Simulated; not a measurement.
# SnSeS monolayer: projected density of states

SnSeS monolayer; a = 3.660 Å in the plane. Computed with LDA (a plane-wave cutoff of 420 eV and 12 × 12 × 1 k-points). The curves are smoothed (Gaussian, σ = 0.15 eV). Zero is the top of the valence band.

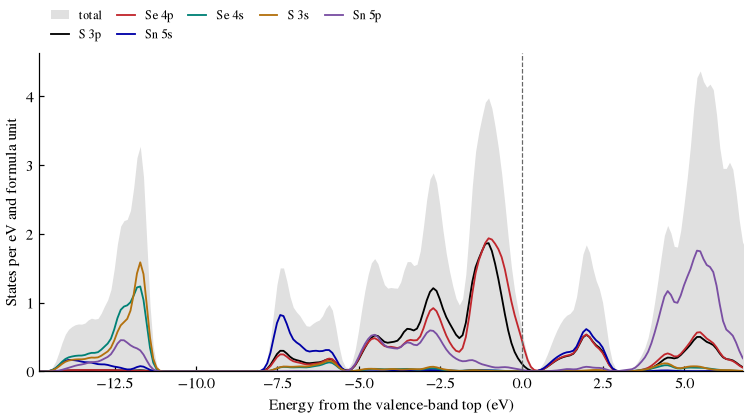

The uppermost 1 eV of the filled states is a mix of Se 4p (60 %) and S 3p (36 %). Above the gap of 0.8 eV, the first 1.5 eV of empty states are a mix of Sn 5s (34 %), Se 4p (29 %) and S 3p (28 %). The filled states in the plot form three groups, at least 0.5 eV from each other: 10 electrons per formula unit between −5.1 and 0.0 eV (S 3p and Se 4p lead), 2 electrons per formula unit between −7.7 and −5.6 eV (Sn 5s leads) and 4 electrons per formula unit between −14.2 and −11.4 eV (Se 4s and S 3s lead).

LDA as a rule gives too small a gap. The run has no spin–orbit coupling, which matters for Se and Sn.

Run time: 8.7 s on 4 threads of AMD EPYC 7R43 (Zen 3), shared host (SCF, states at listed k-points, fields at the nuclei and DOS, LDA, SnSeS, 3 atoms, k-mesh 12×12×1, cutoff 420 eV).
